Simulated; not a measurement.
# Hf on the Al site in AlAs: how the atoms around it move

Hf on the Al site in AlAs, a crystal with space group F4̄3m: charge state −1, in a supercell of 54 atoms. The atoms were relaxed with r²SCAN.

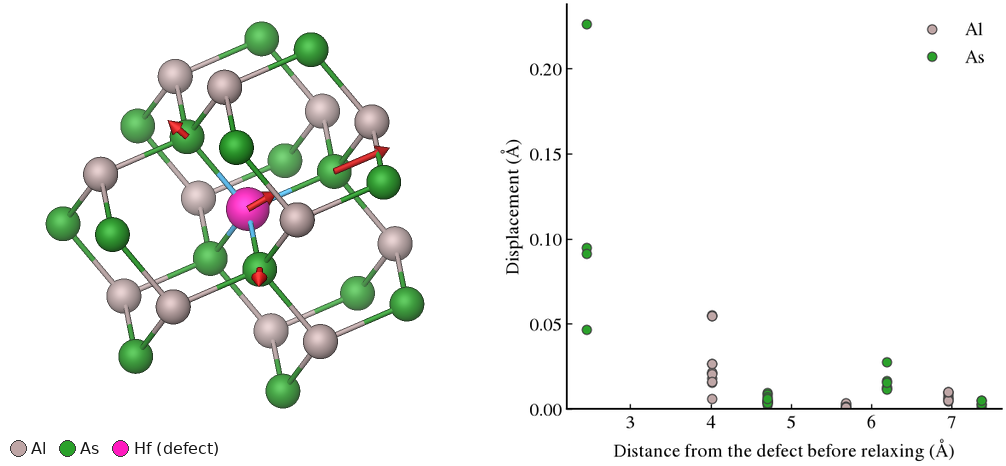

Left: the surroundings of the defect before relaxing, with arrows 7 times as long as the displacements. Right: how far each other atom moves.

The nearest neighbours of the Hf atom are four As. Their distance from it grows from 2.46 to 2.57 Å on average. Hf itself leaves the site's centre by 0.12 Å. The largest displacement of another atom is 0.23 Å; beyond 6.0 Å, half the shortest distance between a defect and its periodic image, no atom moves by more than 0.03 Å.

The run (relaxation of atoms, r2SCAN, HfAl26As27, 54 atoms, charge -1, k-mesh 2×2×2, cutoff 500 eV) took 12 min on 4 threads of Arm Neoverse V1, shared host.
